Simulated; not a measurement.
**GeH2+ (doublet): a spread of methods, bases and active spaces at angle H2–Ge1–H3 = 143.1°**

Aim: run GeH2+ (doublet) at one geometry under a spread of methods, basis sets, frozen cores, active spaces and options, and see what each costs and gives.

Method: the settings change from run to run; program: unnamed code, Gaussian basis.

**1. The system**

The geometry derives from a PBE0/def2-TZVP stationary point (not a proven minimum). One angle is set to the value named; bond lengths are kept. No spin-orbit coupling is included. The filled d shell of Ge may be among the frozen orbitals whatever the setting's name suggests; the logs give the count.

3 atoms, charge 1, spin multiplicity 2.

Atoms are counted from 1 here; the program's logs count them from 0.

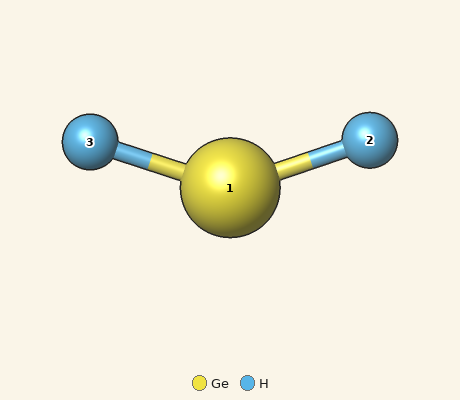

The geometry (germanium yellow, hydrogen blue); atoms are numbered from 1 in the order of the file.

**2. MP2 on ROHF/aug-cc-pVDZ**

The input, in.yaml:

```yaml
crystal:
  periodic: [false, false, false]
  atoms:
    - {symbol: Ge, position_ang: [0.000000, -0.013260, 0.000000]}
    - {symbol: H, position_ang: [0.000000, 0.477794, -1.471871]}
    - {symbol: H, position_ang: [0.000000, 0.477794, 1.471871]}
basis:
  gaussian: {orbitals: aug-cc-pVDZ, fitting: {mean_field: def2-universal-jkfit}}
total_charge: 1
magnetization: {spin_polarized: false, initial_magnetization: 1}
correlation: {method: mp2, electrons: valence}
output: {forces: true}
```

Started as:

```sh
$ dft run in.yaml --threads 1 --pin off --events-out ev --progress --plain --max-ram 2393MiB
```

What it wrote:

```text
Functional definition: HF
  name "HF"
  cite "Fock, Z. Phys. 61, 126 (1930) doi:10.1007/BF01340294"
  parent pbe
  exchange = exact_x
  correlation = 0
302 factors; integrals over basis functions are off by at most 3.9e-1 eV
mean field evaluation 1: about -56494.3140 eV, gradient 6.7e0 eV
mean field evaluation 2: about -56494.6865 eV, gradient 1.9e0 eV
mean field evaluation 4: about -56494.7372 eV, gradient 7.8e-2 eV
mean field evaluation 8: about -56494.6276 eV, gradient 1.8e0 eV
mean field -56494.73731282 eV, -2076.1433027377 hartree, gradient 6.7e-7 eV, S^2 0.750000; 2 other end points of the search recorded, 0 dependent functions left out
mean field evaluation 16: about -56494.7811 eV, gradient 4.4e-1 eV
9 core orbitals not correlated: weight in the atoms' cores, before any rotation towards them, 1.000 or more for the frozen orbitals, at most 0.000 for the correlated occupied ones
reference -56494.73731282 eV, -2076.1433027377 hartree; 8, 7 occupied and 37, 38 virtual orbitals, 302 factors
second order -2.22050560 eV of doubles, -0.03121685 eV of singles
the calculation of the forces begins
Total energy: -56496.98903527 eV, -2076.2260520115 hartree
Atom 0 at     0.000000    -0.013260     0.000000 Å, force     0.000000    -1.049784    -0.000000 eV/Å
Atom 1 at     0.000000     0.477794    -1.471871 Å, force    -0.000000     0.524892     0.523424 eV/Å
Atom 2 at     0.000000     0.477794     1.471871 Å, force    -0.000000     0.524892    -0.523424 eV/Å
Dipole moment:     0.000000     0.122010    -0.000000 e Å
```

Wall time 0.51 s (1 thread of Intel Xeon 6975P-C, shared host).

**3. BCCD(T) on UHF/def2-SVP**

The input, in.yaml:

```yaml
crystal:
  periodic: [false, false, false]
  atoms:
    - {symbol: Ge, position_ang: [0.000000, -0.013260, 0.000000]}
    - {symbol: H, position_ang: [0.000000, 0.477794, -1.471871]}
    - {symbol: H, position_ang: [0.000000, 0.477794, 1.471871]}
basis:
  gaussian: {orbitals: def2-SVP}
total_charge: 1
magnetization: {spin_polarized: true, initial_magnetization: 1}
hamiltonian: {pseudopotentials: {relativity: none}}
correlation: {method: bccd_t, electrons: outside_noble_gas, diis_vectors: 2}
scf: {lower_state_search: off}
```

Same command.

What it wrote (excerpt; [...] marks lines left out):

```text
Functional definition: HF
  name "HF"
  cite "Fock, Z. Phys. 61, 126 (1930) doi:10.1007/BF01340294"
  parent pbe
[...]
418 factors; integrals over basis functions are off by at most 1.4e-3 eV
[...]
mean field -56488.42909507 eV, -2075.9114800115 hartree, gradient 3.2e-6 eV, S^2 0.754272; 0 other end points of the search recorded, 0 dependent functions left out
14 core orbitals not correlated: weight in the atoms' cores, before any rotation towards them, 1.000 or more for the frozen orbitals, at most 0.000 for the correlated occupied ones
reference -56488.42909507 eV, -2075.9114800115 hartree; 3, 2 occupied and 25, 26 virtual orbitals, 418 factors
second order -1.65263132 eV of doubles, -0.00000000 eV of singles
cycle   1  -2.02869709 eV  change   -3.8e-1 eV  update   4.9e-2
[...]
cycle  11  -2.19689330 eV  change    2.7e-6 eV  update   2.8e-6
perturbative correction -0.04070832 eV, -0.0014960031 hartree
Total energy: -56490.66669669 eV, -2075.9937103541 hartree
Checks for a lower state left out: stability, starts, cluster_reference, orbital_swaps, neighbouring_geometries, increment
```

Run time: 0.42 s. Hardware: 1 thread of Intel Xeon 6975P-C, shared host.

From the report: ⟨S²⟩ of the determinant 0.754 (pure doublet: 0.75); correlation -2.2376 eV; largest double amplitude 0.07.

**4. BCCD on ROHF/6-31G***

The input, in.yaml:

```yaml
crystal:
  periodic: [false, false, false]
  atoms:
    - {symbol: Ge, position_ang: [0.000000, -0.013260, 0.000000]}
    - {symbol: H, position_ang: [0.000000, 0.477794, -1.471871]}
    - {symbol: H, position_ang: [0.000000, 0.477794, 1.471871]}
basis:
  gaussian: {orbitals: "6-31G*"}
total_charge: 1
magnetization: {spin_polarized: false, initial_magnetization: 1}
correlation: {method: bccd, electrons: all}
output: {forces: true}
```

Same command.

What it wrote (excerpt; [...] marks lines left out):

```text
Functional definition: HF
  name "HF"
  cite "Fock, Z. Phys. 61, 126 (1930) doi:10.1007/BF01340294"
  parent pbe
[...]
374 factors; integrals over basis functions are off by at most 4.1e-4 eV
[...]
mean field -56487.65463667 eV, -2075.8830191902 hartree, gradient 6.3e-7 eV, S^2 0.750000; 3 other end points of the search recorded, 0 dependent functions left out
determinant -56487.65463667 eV, -2075.8830191902 hartree, with singles and doubles -56495.08262754 eV, -2076.1559928197 hartree
determinant -56486.29741897 eV, -2075.8331423594 hartree, with singles and doubles -56494.00392783 eV, -2076.1163513367 hartree
reference -56487.65463667 eV, -2075.8830191902 hartree; 17, 16 occupied and 22, 23 virtual orbitals, 374 factors
second order -7.55513839 eV of doubles, -0.02802834 eV of singles
cycle   1  -7.41002406 eV  change    1.8e-2 eV  update   5.1e-3
[...]
cycle  10  -7.40549035 eV  change    3.5e-6 eV  update   6.2e-7
[...]
Total energy: -56495.06012702 eV, -2076.1551659410 hartree
Atom 0 at     0.000000    -0.013260     0.000000 Å, force    -0.000000    -1.314168    -0.000000 eV/Å
Atom 1 at     0.000000     0.477794    -1.471871 Å, force     0.000000     0.657084     0.131911 eV/Å
Atom 2 at     0.000000     0.477794     1.471871 Å, force     0.000000     0.657084    -0.131911 eV/Å
Dipole moment:    -0.000000     0.138919     0.000000 e Å
```

Run time: 6.5 s. Hardware: 1 thread of Intel Xeon 6975P-C, shared host.

From the report: correlation -7.4055 eV; largest double amplitude 0.08.

**5. CASSCF(9,7)/STO-3G**

in.yaml: that of step 4 with these lines changed.

```diff
@@ -7,6 +7,5 @@
 basis:
-  gaussian: {orbitals: "6-31G*"}
+  gaussian: {orbitals: STO-3G}
 total_charge: 1
 magnetization: {spin_polarized: false, initial_magnetization: 1}
-correlation: {method: bccd, electrons: all}
-output: {forces: true}
+correlation: {active_space: {window: {electrons: 9, orbitals: 7}}}
```

Launched as before.

What it wrote:

```text
Functional definition: HF
  name "HF"
  cite "Fock, Z. Phys. 61, 126 (1930) doi:10.1007/BF01340294"
  parent pbe
  exchange = exact_x
  correlation = 0
200 factors; integrals over basis functions are off by at most 1.0e-5 eV
mean field evaluation 1: about -55854.1135 eV, gradient 5.6e0 eV
mean field evaluation 2: about -55854.1146 eV, gradient 5.5e0 eV
mean field evaluation 4: about -55854.4901 eV, gradient 1.7e-1 eV
mean field evaluation 8: about -55854.4898 eV, gradient 1.0e-6 eV
mean field -55854.48976181 eV, -2052.6146392137 hartree, gradient 3.2e-6 eV, S^2 0.750000; 2 other end points of the search recorded, 0 dependent functions left out
reference -55854.48976181 eV, -2052.6146392137 hartree; 17, 16 occupied and 3, 4 virtual orbitals, 200 factors
state -55855.50068332 eV, -2052.6517898938 hartree
Total energy: -55855.50068332 eV, -2052.6517898938 hartree
```

Run time: 1.5 s. Hardware: 1 thread of Intel Xeon 6975P-C, shared host.

From the report: 735 determinants; active occupations 2.00, 2.00, 1.98, 1.96, 1.00, 0.04, 0.02.

**6. CCSDT on ROHF/cc-pVDZ**

in.yaml: that of step 5 with these lines changed.

```diff
@@ -7,5 +7,5 @@
 basis:
-  gaussian: {orbitals: STO-3G}
+  gaussian: {orbitals: cc-pVDZ}
 total_charge: 1
 magnetization: {spin_polarized: false, initial_magnetization: 1}
-correlation: {active_space: {window: {electrons: 9, orbitals: 7}}}
+correlation: {method: ccsdt, electrons: valence}
```

Launched as before.

What it wrote (excerpt; [...] marks lines left out):

```text
Functional definition: HF
  name "HF"
  cite "Fock, Z. Phys. 61, 126 (1930) doi:10.1007/BF01340294"
  parent pbe
[...]
698 factors; integrals over basis functions are off by at most 1.1e-7 eV
[...]
mean field -56494.69843963 eV, -2076.1418741744 hartree, gradient 1.3e-6 eV, S^2 0.750000; 3 other end points of the search recorded, 0 dependent functions left out
determinant -56494.69843963 eV, -2076.1418741744 hartree, with singles and doubles -56497.38577242 eV, -2076.2406318330 hartree
determinant -56493.35511534 eV, -2076.0925079172 hartree, with singles and doubles -56496.27313355 eV, -2076.1997431087 hartree
9 core orbitals not correlated: weight in the atoms' cores, before any rotation towards them, 1.000 or more for the frozen orbitals, at most 0.000 for the correlated occupied ones
reference -56494.69843963 eV, -2076.1418741744 hartree; 8, 7 occupied and 20, 21 virtual orbitals, 698 factors
second order -2.09538984 eV of doubles, -0.03027764 eV of singles
cycle   1  -2.49619871 eV  change   -3.7e-1 eV  update   5.6e-2
[...]
cycle  14  -2.76306518 eV  change    5.9e-7 eV  update   4.9e-7
Total energy: -56497.46150481 eV, -2076.2434149468 hartree
```

Wall time 3.5 s (1 thread of Intel Xeon 6975P-C, shared host).

From the report: correlation -2.7631 eV; T1 0.012; largest double amplitude 0.07.

**7. CISD/def2-mTZVP**

in.yaml: that of step 6 with these lines changed.

```diff
@@ -7,5 +7,5 @@
 basis:
-  gaussian: {orbitals: cc-pVDZ}
+  gaussian: {orbitals: def2-mTZVP, point_charges: [{charge: 1.00, position_ang: [3.790, 0.224, 0.214]}]}
 total_charge: 1
 magnetization: {spin_polarized: false, initial_magnetization: 1}
-correlation: {method: ccsdt, electrons: valence}
+correlation: {active_space: {ras: {orbitals: [2, 1, 25], electrons: 5, max_holes: 2, max_particles: 2}, fixed_orbitals: true}}
```

Same command.

What it wrote:

```text
Functional definition: HF
  name "HF"
  cite "Fock, Z. Phys. 61, 126 (1930) doi:10.1007/BF01340294"
  parent pbe
  exchange = exact_x
  correlation = 0
412 factors; integrals over basis functions are off by at most 5.7e-4 eV
mean field evaluation 1: about -56491.1665 eV, gradient 7.7e0 eV
mean field evaluation 2: about -56491.1663 eV, gradient 7.7e0 eV
mean field evaluation 4: about -56491.5502 eV, gradient 1.2e0 eV
mean field evaluation 8: about -56491.5573 eV, gradient 3.6e-3 eV
mean field evaluation 16: about -56491.5535 eV, gradient 3.0e-1 eV
mean field -56491.55734928 eV, -2076.0264412332 hartree, gradient 9.6e-7 eV, S^2 0.750000; 4 other end points of the search recorded, 0 dependent functions left out
reference -56491.55734928 eV, -2076.0264412332 hartree; 17, 16 occupied and 25, 26 virtual orbitals, 412 factors
state -56493.49664335 eV, -2076.0977089759 hartree
Total energy: -56493.49664335 eV, -2076.0977089759 hartree
```

Wall time 0.42 s (1 thread of Intel Xeon 6975P-C, shared host).

From the report: 7,078 determinants.

**8. NEVPT2(5,4)/aug-cc-pVDZ**

The input, in.yaml:

```yaml
crystal:
  periodic: [false, false, false]
  atoms:
    - {symbol: Ge, position_ang: [0.000000, -0.013260, 0.000000]}
    - {symbol: H, position_ang: [0.000000, 0.477794, -1.471871]}
    - {symbol: H, position_ang: [0.000000, 0.477794, 1.471871]}
basis:
  gaussian: {orbitals: aug-cc-pVDZ}
total_charge: 1
magnetization: {spin_polarized: false, initial_magnetization: 1}
correlation: {method: sc_nevpt2, electrons: outside_noble_gas, active_space: {window: {electrons: 5, orbitals: 4}}}
scf: {lower_state_search: off}
```

The command is unchanged.

What it wrote (excerpt; [...] marks lines left out):

```text
Functional definition: HF
  name "HF"
  cite "Fock, Z. Phys. 61, 126 (1930) doi:10.1007/BF01340294"
  parent pbe
[...]
576 factors; integrals over basis functions are off by at most 7.1e-4 eV
[...]
mean field -56494.73823879 eV, -2076.1433367668 hartree, gradient 7.1e-7 eV, S^2 0.750000; 0 other end points of the search recorded, 0 dependent functions left out
reference -56494.73823879 eV, -2076.1433367668 hartree; 17, 16 occupied and 37, 38 virtual orbitals, 576 factors
state -56495.19936917 eV, -2076.1602829954 hartree
state -56495.19936917 eV, -2076.1602829954 hartree; corrected -56496.39410387 eV, -2076.2041886860 hartree
Total energy: -56496.39410387 eV, -2076.2041886860 hartree
Checks for a lower state left out: stability, starts, cluster_reference, orbital_swaps, neighbouring_geometries, increment
```

Run time: 0.99 s. Hardware: 1 thread of Intel Xeon 6975P-C, shared host.

From the report: 24 determinants; active occupations 2.00, 1.97, 1.00, 0.03.

**9. HF/def2-SVPD**

The input, in.yaml:

```yaml
crystal:
  periodic: [false, false, false]
  atoms:
    - {symbol: Ge, position_ang: [0.000000, -0.013260, 0.000000]}
    - {symbol: H, position_ang: [0.000000, 0.477794, -1.471871]}
    - {symbol: H, position_ang: [0.000000, 0.477794, 1.471871]}
basis:
  gaussian: {orbitals: def2-SVPD, point_charges: [{charge: -1.00, position_ang: [3.438, 0.270, 0.638]}]}
total_charge: 1
magnetization: {spin_polarized: true, initial_magnetization: 1}
hamiltonian: {xc: hf}
output: {orbitals: {seedname: orbitals}}
```

Same command.

What it wrote:

```text
Functional definition: HF
  name "HF"
  cite "Fock, Z. Phys. 61, 126 (1930) doi:10.1007/BF01340294"
  parent pbe
  exchange = exact_x
  correlation = 0
527 factors; integrals over basis functions are off by at most 1.2e-3 eV
mean field evaluation 1: about -56492.4084 eV, gradient 6.1e0 eV
mean field evaluation 2: about -56492.4093 eV, gradient 6.1e0 eV
mean field evaluation 4: about -56492.8584 eV, gradient 8.6e-1 eV
mean field evaluation 8: about -56492.8679 eV, gradient 6.7e-3 eV
mean field -56492.86785505 eV, -2076.0746014320 hartree, gradient 1.5e-5 eV, S^2 0.754980; 0 other end points of the search recorded, 0 dependent functions left out
reference -56492.86785505 eV, -2076.0746014320 hartree; 17, 16 occupied and 37, 38 virtual orbitals, 527 factors
Total energy: -56492.86785505 eV, -2076.0746014320 hartree
```

Run time: 0.33 s. Hardware: 1 thread of Intel Xeon 6975P-C, shared host.

From the report: ⟨S²⟩ of the determinant 0.755 (pure doublet: 0.75).

**10. MP2 on UHF/aug-cc-pVDZ**

The input, in.yaml:

```yaml
crystal:
  periodic: [false, false, false]
  atoms:
    - {symbol: Ge, position_ang: [0.000000, -0.013260, 0.000000]}
    - {symbol: H, position_ang: [0.000000, 0.477794, -1.471871]}
    - {symbol: H, position_ang: [0.000000, 0.477794, 1.471871]}
basis:
  gaussian: {orbitals: aug-cc-pVDZ}
total_charge: 1
magnetization: {spin_polarized: true, initial_magnetization: 1}
correlation: {method: mp2, electrons: valence}
```

The command is unchanged.

What it wrote:

```text
Functional definition: HF
  name "HF"
  cite "Fock, Z. Phys. 61, 126 (1930) doi:10.1007/BF01340294"
  parent pbe
  exchange = exact_x
  correlation = 0
576 factors; integrals over basis functions are off by at most 7.1e-4 eV
mean field evaluation 1: about -56494.3202 eV, gradient 5.9e0 eV
mean field evaluation 2: about -56494.3202 eV, gradient 5.9e0 eV
mean field evaluation 4: about -56494.7826 eV, gradient 4.4e-1 eV
mean field evaluation 8: about -56494.7881 eV, gradient 1.5e-3 eV
mean field evaluation 16: about -56494.7836 eV, gradient 3.4e-1 eV
mean field -56494.78813892 eV, -2076.1451705626 hartree, gradient 1.3e-6 eV, S^2 0.755157; 2 other end points of the search recorded, 0 dependent functions left out
9 core orbitals not correlated: weight in the atoms' cores, before any rotation towards them, 1.000 or more for the frozen orbitals, at most 0.000 for the correlated occupied ones
reference -56494.78813892 eV, -2076.1451705626 hartree; 8, 7 occupied and 37, 38 virtual orbitals, 576 factors
second order -2.20961405 eV of doubles, -0.00000000 eV of singles
Total energy: -56496.99775297 eV, -2076.2263723811 hartree
```

It took 0.54 s on 1 thread of Intel Xeon 6975P-C, shared host.

From the report: ⟨S²⟩ of the determinant 0.755 (pure doublet: 0.75).

**11. The runs in one table**

Where basis and cores are those of an earlier FCI/aug-cc-pVDZ run (-56497.0876 eV), and the state is the same kind, the miss against it is given.

```tsv
level	correlated	functions	energy (eV)	from FCI (meV)	time
MP2 on ROHF/aug-cc-pVDZ	valence	54	-56496.9890		0.51 s
BCCD(T) on UHF/def2-SVP	outside noble gas	42	-56490.6667		0.42 s
BCCD on ROHF/6-31G*	all	39	-56495.0601		6.5 s
CASSCF(9,7)/STO-3G		20	-55855.5007		1.5 s
CCSDT on ROHF/cc-pVDZ	valence	37	-56497.4615		3.5 s
CISD/def2-mTZVP (beside a point charge)	outside noble gas	42	-56493.4966		0.42 s
NEVPT2(5,4)/aug-cc-pVDZ	outside noble gas	54	-56496.3941	693.4	0.99 s
HF/def2-SVPD (beside a point charge)		54	-56492.8679		0.33 s
MP2 on UHF/aug-cc-pVDZ	valence	54	-56496.9978		0.54 s
```

**12. Results**

| quantity | value |
| --- | --- |
| runs | 9 |
| quickest | HF/def2-SVPD (beside a point charge), 0.33 s |
| slowest | BCCD on ROHF/6-31G*, 6.5 s |

Total energies in different bases, with other cores or another treatment of relativity can't be set against each other. BCCD on ROHF/6-31G* took 20 times as long as HF/def2-SVPD (beside a point charge); the jobs differ in more than the method.
